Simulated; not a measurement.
## Geometry relaxation of GdCoSi (part 1 of 3)

System: GdCoSi (P4/nmm, 6 atoms in the cell).
Method: DFT PBE, scalar-relativistic, plane waves, PAW, spin-polarised.

The structure derives from a Materials Project entry. It belongs to a series of runs on one base structure; here: La -> Gd on all its sites, cell and atoms relaxed. Figures and captions count atoms from 1; the log counts them from 0 in places.

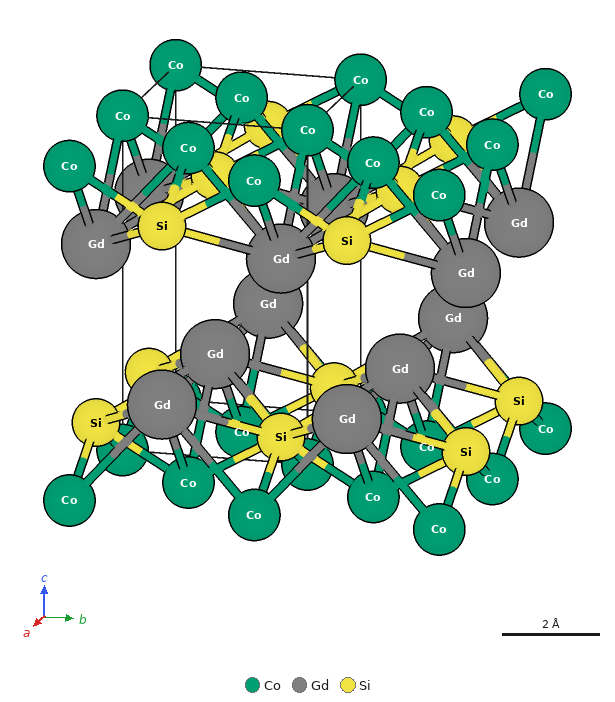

*The input geometry (ball-and-stick view of the cell of the calculation, repeated 2 × 2 × 1, seen slightly off an axis). An atom can appear more than once, as a periodic image.*

The input
```yaml
crystal:
  lattice:
    - [3.9873650336, 0.0, 0.0]
    - [0.0, 3.9873650336, 0.0]
    - [0.0, 0.0, 7.2029708774]
  atoms:
    - { symbol: Co, position: [0.0, 0.0, 0.0], spin: 0.31 }
    - { symbol: Co, position: [0.5, 0.5, 0.0], spin: 0.31 }
    - { symbol: Gd, position: [0.0, 0.5, 0.3085599078], spin: 7.69 }
    - { symbol: Gd, position: [0.5, 0.0, 0.6914400922], spin: 7.69 }
    - { symbol: Si, position: [0.0, 0.5, 0.8423741212] }
    - { symbol: Si, position: [0.5, 0.0, 0.1576258788] }
basis:
  ecutwfc: 420
kpoints:
  mp_grid: { grid: [6, 6, 4] }
hamiltonian:
  xc: pbe
scf:
  occupations: { method: gaussian, width: 0.1 }
output:
  forces: true
  stress: true
  eigenvalues: true
  populations: true
  hubbard: { sites: [{ species: Gd, l: f }] }
magnetization:
  spin_polarized: true
relax:
  adjacent_minimum: "off"
  f_tol: 0.05
  max_steps: 50
  cell: { stress_tol: 0.5 }
```

Run as:
```bash
dft run input.yaml --threads 8 --pin off --max-ram 14336MiB --backend cpu --events-out ev --progress --plain --runs-dir out
```

What the program printed
```
Gd: projections on atomic orbitals take those of the free atom [Kr 4d10] 4f7 5s2 5p6 5d1 6s2, of charge +0.00 (hamiltonian.pseudopotentials.projection_atoms); the dataset's partial waves leave at most 2.5e-4 of an orbital's norm unspanned inside its sphere
Engine: dft, aarch64-unknown-linux-gnu
Pseudopotentials: kind: paw
Pseudopotential: Co, paw, valence charge 17, recommended cutoff 420 eV (normal), Co.paw
Pseudopotential: Gd, paw, valence charge 18, recommended cutoff 420 eV (normal), Gd.paw
Pseudopotential: Si, paw, valence charge 4, recommended cutoff 420 eV (normal), Si.paw
Functional definition: PBE
  parameter kappa = 0.804
  parameter beta = 0.06672455060314922
  exchange = pbe_x(kappa = kappa, mu = beta*pi^2/3)
  correlation = pbe_c(beta = beta)
Crystal: 6 atoms, lattice volume = 114.521 Å³
Basis set: ecut = 420 eV, 2217 PW (Γ), exchange–correlation on 54×54×100 points (8 copies of the dense FFT grid, shifted against one another)
Bands: 57, of which v1, the nominal top of the filled ones, is band 39 counted from 1 (38 counted from 0)
Symmetry: 16 space group operations
Space group: P4/nmm (ITA 129), of the structure as read, at distance tolerance 4.9e-5 Å
Magnetic group: BNS 129.411 (UNI 1071), of the structure as read, at distance tolerance 4.9e-5 Å
k-points: 30 of 144
Non-local potential: Co, projectors of the file, l = 0: 3, l = 1: 2, l = 2: 3, l = 3: 1
Non-local potential: Gd, projectors of the file, l = 0: 3, l = 1: 2, l = 2: 2, l = 3: 3
Non-local potential: Si, projectors of the file, l = 0: 2, l = 1: 2, l = 2: 2
PAW form: soft (Blöchl's): semilocal exchange-correlation on the pseudo side does not see the compensation charge
PAW one-centre angular grid: Co, 590 points (default); XC on 64 Gauss nodes
PAW one-centre angular grid: Gd, 590 points (default); XC on 64 Gauss nodes
PAW one-centre angular grid: Si, 110 points (default); XC on 64 Gauss nodes
Initial density: superposition of atomic densities (chi_scale 0.1, normalization cell, long waves kept (reshape's long-wave potential 0.11 eV rms))
Starting moments: Σ|m| = 16 μB on 4 of 6 sites
Initial wavefunctions: pseudopotential atomic-orbital guess
Functional: x = pbe(κ = 0.804, μ = 0.2195149727645171), c = pbe(β = 0.06672455060314922)
SCF iter   1: F=—  HF=-30196.437362 eV  |F-HF|=—  |Δ(HF+E_count)|=         —  Δρ=1.03e-1 (↑1.03e-1 ↓8.77e-2)  dr2=2.91e1  dr2_m=2.91e-1  M=14.198 μB ∫|m|=14.439 μB  β_m=0.30  ethr=3.10e-3  ⟨swp⟩=6.0  Hψ=12977  notcnv=0  defer=5
Mixer restart at iter 1: flushing history
preconditioner: auto → Kerker (q_TF=auto, 2.559 Å⁻¹)  [metal: Δε(μ)=0.004 eV  Ē_g=9.177 eV  σ=0.100 eV  W_gap=0.02  n_scr=36 (ndim 8)  ℏωp=26.4 eV  f_vac=0.000  D(μ)=3.31/eV (n_scr^D=20)]
spin=Collinear: Kerker preconditioning applied to the charge; magnetization (m = ρ↑ − ρ↓) channel mixes plain (no charge-response kernel on spin).
SCF iter   2: F=—  HF=-30188.419029 eV  |F-HF|=—  |Δ(HF+E_count)|=    8.02e0  Δρ=2.54e-2 (↑1.57e-2 ↓2.54e-2)  dr2=8.69e-1  dr2_m=1.68e-1  M=14.478 μB ∫|m|=14.658 μB  β_m=0.29  ethr=3.10e-3  ⟨swp⟩=3.1  Hψ=8257  notcnv=0  defer=293
SCF iter   3: F=—  HF=-30189.615085 eV  |F-HF|=—  |Δ(HF+E_count)|=    1.20e0  Δρ=2.13e-2 (↑1.41e-2 ↓2.13e-2)  dr2=9.93e-1  dr2_m=1.33e-1  M=14.540 μB ∫|m|=14.714 μB  β_m=0.65  ethr=1.11e-3  ⟨swp⟩=2.2  Hψ=5977  notcnv=0  defer=293
SCF iter   4: F=—  HF=-30192.292674 eV  |F-HF|=—  |Δ(HF+E_count)|=    2.68e0  Δρ=3.03e-2 (↑3.03e-2 ↓2.27e-2)  dr2=4.11e0  dr2_m=6.18e-2  M=14.804 μB ∫|m|=14.951 μB  β_m=0.50  ethr=1.11e-3  ⟨swp⟩=3.0  Hψ=6030  notcnv=0  defer=293  recentre
SCF iter   5: F=—  HF=-30192.386296 eV  |F-HF|=—  |Δ(HF+E_count)|=   9.36e-2  Δρ=1.16e-2 (↑8.48e-3 ↓1.16e-2)  dr2=3.04e-1  dr2_m=3.22e-2  M=14.742 μB ∫|m|=14.924 μB  β_m=0.91  ethr=1.11e-3  ⟨swp⟩=2.6  Hψ=5868  notcnv=0  defer=317
SCF iter   6: F=—  HF=-30192.521679 eV  |F-HF|=—  |Δ(HF+E_count)|=   1.35e-1  Δρ=1.03e-2 (↑1.03e-2 ↓6.60e-3)  dr2=3.09e-1  dr2_m=8.35e-3  M=15.029 μB ∫|m|=15.214 μB  β_m=0.79  ethr=3.90e-4  ⟨swp⟩=3.1  Hψ=6408  notcnv=0  defer=309
SCF iter   7: F=—  HF=-30192.555641 eV  |F-HF|=—  |Δ(HF+E_count)|=         —  Δρ=1.97e-3 (↑1.97e-3 ↓1.16e-3)  dr2=4.54e-3  dr2_m=2.02e-3  M=14.980 μB ∫|m|=15.164 μB  β_m=0.79  ethr=3.90e-4  ⟨swp⟩=2.6  Hψ=5783  notcnv=0  defer=302
Mixer restart at iter 7: flushing history
SCF iter   8: F=—  HF=-30192.559817 eV  |F-HF|=—  |Δ(HF+E_count)|=   4.18e-3  Δρ=1.11e-3 (↑7.71e-4 ↓1.11e-3)  dr2=1.64e-3  dr2_m=5.52e-4  M=15.002 μB ∫|m|=15.184 μB  β_m=0.74  ethr=5.82e-6  ⟨swp⟩=2.0  Hψ=6172  notcnv=0  defer=302
SCF iter   9: F=—  HF=-30192.559072 eV  |F-HF|=—  |Δ(HF+E_count)|=   7.46e-4  Δρ=1.23e-3 (↑1.23e-3 ↓3.51e-4)  dr2=3.61e-3  dr2_m=4.59e-4  M=15.008 μB ∫|m|=15.190 μB  β_m=0.82  ethr=2.10e-6  ⟨swp⟩=2.0  Hψ=5817  notcnv=0  defer=302
SCF iter  10: F=—  HF=-30192.559788 eV  |F-HF|=—  |Δ(HF+E_count)|=   7.17e-4  Δρ=1.49e-3 (↑1.49e-3 ↓1.14e-3)  dr2=4.65e-3  dr2_m=4.77e-5  M=15.038 μB ∫|m|=15.218 μB  β_m=0.56  ethr=2.10e-6  ⟨swp⟩=2.0  Hψ=5800  notcnv=0  defer=302
SCF iter  11: F=—  HF=-30192.559306 eV  |F-HF|=—  |Δ(HF+E_count)|=   4.82e-4  Δρ=3.99e-4 (↑3.99e-4 ↓2.73e-4)  dr2=3.40e-4  dr2_m=1.43e-5  M=15.040 μB ∫|m|=15.220 μB  β_m=0.78  ethr=2.10e-6  ⟨swp⟩=2.3  Hψ=5318  notcnv=0  defer=302
SCF iter  12: F=—  HF=-30192.559481 eV  |F-HF|=—  |Δ(HF+E_count)|=   1.75e-4  Δρ=1.77e-4 (↑1.75e-4 ↓1.77e-4)  dr2=9.87e-5  dr2_m=3.83e-6  M=15.047 μB ∫|m|=15.227 μB  β_m=0.89  ethr=4.36e-7  ⟨swp⟩=2.0  Hψ=4214  notcnv=0  defer=302
SCF iter  13: F=—  HF=-30192.559511 eV  |F-HF|=—  |Δ(HF+E_count)|=   2.96e-5  Δρ=1.75e-4 (↑1.75e-4 ↓6.50e-5)  dr2=5.60e-5  dr2_m=4.40e-6  M=15.055 μB ∫|m|=15.236 μB  β_m=0.94  ethr=1.26e-7  ⟨swp⟩=2.4  Hψ=5829  notcnv=0  defer=302
SCF iter  14: F=—  HF=-30192.559518 eV  |F-HF|=—  |Δ(HF+E_count)|=   7.11e-6  Δρ=4.41e-5 (↑4.41e-5 ↓1.91e-5)  dr2=3.11e-6  dr2_m=5.47e-7  M=15.059 μB ∫|m|=15.240 μB  β_m=0.81  ethr=7.18e-8  ⟨swp⟩=1.9  Hψ=3915  notcnv=0  defer=302
SCF iter  15: F=—  HF=-30192.559518 eV  |F-HF|=—  |Δ(HF+E_count)|=   3.60e-7  Δρ=2.04e-5 (↑2.04e-5 ↓1.30e-5)  dr2=7.61e-7  dr2_m=3.17e-8  M=15.063 μB ∫|m|=15.243 μB  β_m=0.90  ethr=3.99e-9  ⟨swp⟩=2.4  Hψ=5359  notcnv=0  defer=302
SCF iter  16: F=—  HF=-30192.559518 eV  |F-HF|=—  |Δ(HF+E_count)|=   1.01e-7  Δρ=2.74e-6 (↑2.74e-6 ↓2.46e-6)  dr2=1.97e-8  dr2_m=1.35e-9  M=15.063 μB ∫|m|=15.243 μB  β_m=0.95  ethr=9.76e-10  ⟨swp⟩=2.1  Hψ=3945  notcnv=0  defer=302
SCF iter  17: F=—  HF=-30192.559518 eV  |F-HF|=—  |Δ(HF+E_count)|=   2.32e-8  Δρ=6.61e-6 (↑6.61e-6 ↓6.11e-6)  dr2=1.89e-7  dr2_m=1.53e-9  M=15.062 μB ∫|m|=15.243 μB  β_m=0.88  ethr=2.52e-11  ⟨swp⟩=2.0  Hψ=5792  notcnv=0  defer=302
SCF iter  18: F=-30192.559518 eV  HF=-30192.559518 eV  |F-HF|=3.28e-8  |Δ(HF+E_count)|=   2.82e-9  Δρ=2.99e-6 (↑2.99e-6 ↓2.33e-6)  dr2=3.63e-8  dr2_m=4.27e-10  M=15.062 μB ∫|m|=15.243 μB  ethr=2.52e-11  ⟨swp⟩=9.9  Hψ=14327  notcnv=0
SCF 1 converged in 18 iterations: F = -30192.559518 eV  dr2 = 3.63e-8
  greatest PAW one-centre occupation: 1.000 electrons in one spin orbital (limit 2), on the Co atom at site 1 (counted from 0), in its partial waves of l = 1
relax step   1: F+E_penalty+E_count = -30192.55951829 eV  Δ(F+E_penalty+E_count) = +0.000e0 eV  max|allowed force component| = 7.504e-1 eV/Å  Δτ_max = 0.0000 Å  P = -1.705 GPa  Ω = 114.521 Å³  (18 SCF iters, dr2 threshold 1.00e-7 eV, accepted)
Crystal: 6 atoms, lattice volume = 104.914 Å³
Basis set: ecut = 420 eV, 2087 PW (Γ), exchange–correlation on 54×54×100 points (8 copies of the dense FFT grid, shifted against one another)
Initial density: handed on by an earlier stage of this run
Starting moments: Σ|m| = 16 μB on 4 of 6 sites; this step starts from the density that it was given
Initial wavefunctions: those handed on with the density
iter 1 solved again at ethr=1.82e-3 eV; its pass at ethr=3.10e-3 eV (dr2=1.42e0 eV) is discarded
SCF iter   1: F=—  HF=-30191.632700 eV  |F-HF|=—  |Δ(HF+E_count)|=         —  Δρ=6.62e-2 (↑6.13e-2 ↓6.62e-2)  dr2=1.42e0  dr2_m=3.67e0  M=14.813 μB ∫|m|=15.041 μB  β_m=0.30  ethr=1.82e-3  ⟨swp⟩=1.2  Hψ=18863  notcnv=0
preconditioner: auto → Kerker (q_TF=auto, 2.597 Å⁻¹)  [metal: Δε(μ)=0.013 eV  Ē_g=9.342 eV  σ=0.100 eV  W_gap=0.07  n_scr=36 (ndim 8)  ℏωp=27.6 eV  f_vac=0.000  D(μ)=4.47/eV (n_scr^D=38)]
spin=Collinear: Kerker preconditioning applied to the charge; magnetization (m = ρ↑ − ρ↓) channel mixes plain (no charge-response kernel on spin).
SCF iter   2: F=—  HF=-30192.148523 eV  |F-HF|=—  |Δ(HF+E_count)|=   5.16e-1  Δρ=4.94e-2 (↑4.13e-2 ↓4.94e-2)  dr2=4.31e-1  dr2_m=1.96e0  M=14.780 μB ∫|m|=15.004 μB  β_m=0.60  ethr=1.82e-3  ⟨swp⟩=2.0  Hψ=5570  notcnv=0
SCF iter   3: F=—  HF=-30192.864584 eV  |F-HF|=—  |Δ(HF+E_count)|=   7.16e-1  Δρ=2.67e-2 (↑2.67e-2 ↓1.60e-2)  dr2=1.18e0  dr2_m=9.83e-2  M=14.683 μB ∫|m|=14.959 μB  β_m=0.50  ethr=5.52e-4  ⟨swp⟩=3.0  Hψ=7533  notcnv=0  defer=301
SCF iter   4: F=—  HF=-30192.714127 eV  |F-HF|=—  |Δ(HF+E_count)|=   1.50e-1  Δρ=4.43e-3 (↑1.94e-3 ↓4.43e-3)  dr2=3.01e-2  dr2_m=2.96e-3  M=14.677 μB ∫|m|=14.927 μB  β_m=0.67  ethr=5.52e-4  ⟨swp⟩=2.9  Hψ=6915  notcnv=0  defer=301
SCF iter   5: F=—  HF=-30192.719025 eV  |F-HF|=—  |Δ(HF+E_count)|=   4.90e-3  Δρ=2.22e-3 (↑1.36e-3 ↓2.22e-3)  dr2=9.13e-3  dr2_m=4.98e-4  M=14.661 μB ∫|m|=14.914 μB  β_m=0.64  ethr=3.85e-5  ⟨swp⟩=2.2  Hψ=6370  notcnv=0  defer=296
SCF iter   6: F=—  HF=-30192.718597 eV  |F-HF|=—  |Δ(HF+E_count)|=   4.28e-4  Δρ=7.99e-4 (↑3.21e-4 ↓7.99e-4)  dr2=1.21e-3  dr2_m=1.25e-4  M=14.648 μB ∫|m|=14.908 μB  β_m=0.71  ethr=1.17e-5  ⟨swp⟩=2.0  Hψ=5318  notcnv=0  defer=298
SCF iter   7: F=—  HF=-30192.718679 eV  |F-HF|=—  |Δ(HF+E_count)|=   8.23e-5  Δρ=5.10e-4 (↑5.10e-4 ↓2.20e-4)  dr2=1.25e-4  dr2_m=7.02e-5  M=14.639 μB ∫|m|=14.908 μB  β_m=0.85  ethr=1.55e-6  ⟨swp⟩=2.0  Hψ=5270  notcnv=0  defer=298
SCF iter   8: F=—  HF=-30192.718772 eV  |F-HF|=—  |Δ(HF+E_count)|=   9.29e-5  Δρ=5.06e-4 (↑5.06e-4 ↓1.54e-4)  dr2=2.99e-4  dr2_m=3.88e-5  M=14.630 μB ∫|m|=14.908 μB  β_m=0.85  ethr=1.60e-7  ⟨swp⟩=2.0  Hψ=5775  notcnv=0  defer=298
SCF iter   9: F=—  HF=-30192.718757 eV  |F-HF|=—  |Δ(HF+E_count)|=   1.49e-5  Δρ=9.27e-5 (↑9.27e-5 ↓7.27e-5)  dr2=2.00e-6  dr2_m=6.38e-6  M=14.624 μB ∫|m|=14.908 μB  β_m=0.93  ethr=1.60e-7  ⟨swp⟩=2.1  Hψ=4427  notcnv=0  defer=298
SCF iter  10: F=—  HF=-30192.718758 eV  |F-HF|=—  |Δ(HF+E_count)|=   9.24e-7  Δρ=9.41e-5 (↑3.55e-5 ↓9.41e-5)  dr2=1.32e-5  dr2_m=1.15e-6  M=14.620 μB ∫|m|=14.909 μB  β_m=0.93  ethr=2.56e-9  ⟨swp⟩=2.5  Hψ=6276  notcnv=0  defer=298
SCF iter  11: F=—  HF=-30192.718758 eV  |F-HF|=—  |Δ(HF+E_count)|=   5.93e-7  Δρ=6.14e-5 (↑6.14e-5 ↓2.98e-5)  dr2=6.27e-6  dr2_m=3.04e-7  M=14.619 μB ∫|m|=14.912 μB  β_m=0.93  ethr=2.56e-9  ⟨swp⟩=2.3  Hψ=5841  notcnv=0  defer=298
SCF iter  12: F=—  HF=-30192.718757 eV  |F-HF|=—  |Δ(HF+E_count)|=   2.00e-8  Δρ=3.56e-5 (↑3.56e-5 ↓8.09e-6)  dr2=1.59e-6  dr2_m=2.13e-7  M=14.619 μB ∫|m|=14.913 μB  β_m=0.97  ethr=2.56e-9  ⟨swp⟩=2.0  Hψ=4152  notcnv=0  defer=298
SCF iter  13: F=—  HF=-30192.718758 eV  |F-HF|=—  |Δ(HF+E_count)|=   9.30e-8  Δρ=9.69e-6 (↑9.69e-6 ↓2.41e-6)  dr2=5.67e-8  dr2_m=2.97e-8  M=14.618 μB ∫|m|=14.914 μB  β_m=0.85  ethr=2.03e-9  ⟨swp⟩=1.5  Hψ=3827  notcnv=0  defer=298
SCF iter  14: F=—  HF=-30192.718758 eV  |F-HF|=—  |Δ(HF+E_count)|=   7.93e-9  Δρ=6.80e-6 (↑6.80e-6 ↓6.62e-6)  dr2=1.62e-7  dr2_m=9.71e-11  M=14.618 μB ∫|m|=14.915 μB  β_m=0.85  ethr=7.27e-11  ⟨swp⟩=2.5  Hψ=6033  notcnv=0  defer=298
SCF iter  15: F=-30192.718758 eV  HF=-30192.718758 eV  |F-HF|=2.42e-8  |Δ(HF+E_count)|=   1.50e-9  Δρ=2.65e-6 (↑2.65e-6 ↓2.52e-6)  dr2=2.68e-8  dr2_m=9.66e-11  M=14.618 μB ∫|m|=14.915 μB  ethr=7.27e-11  ⟨swp⟩=9.7  Hψ=13218  notcnv=0
the search or the solves at the SCF's close seem to have found levels that the self-consistency loop had missed (the run counts 2). By its estimate they hold under 1e-12 electrons; where the run keeps them, the occupations were computed again with them
SCF 2 converged in 15 iterations: F = -30192.718758 eV  dr2 = 2.68e-8
relax step   2: F+E_penalty+E_count = -30192.71875756 eV  Δ(F+E_penalty+E_count) = -1.592e-1 eV  max|allowed force component| = 5.425e-1 eV/Å  Δτ_max = 0.1340 Å  P = +2.615 GPa  Ω = 104.914 Å³  energy of the carried Pulay correction = +3.571e-3 eV  (15 SCF iters, dr2 threshold 6.00e-7 eV, accepted)
Crystal: 6 atoms, lattice volume = 105.902 Å³
iter 1 solved again at ethr=1.02e-5 eV; its pass at ethr=3.10e-3 eV (dr2=7.92e-3 eV) is discarded
```

The PBE cell relaxation behind this (6 atoms in its input) took 34 s of wall time on 8 threads of Arm Neoverse V2, with a peak memory of 0.85 GiB. The host was shared with other jobs. The program was a development build.
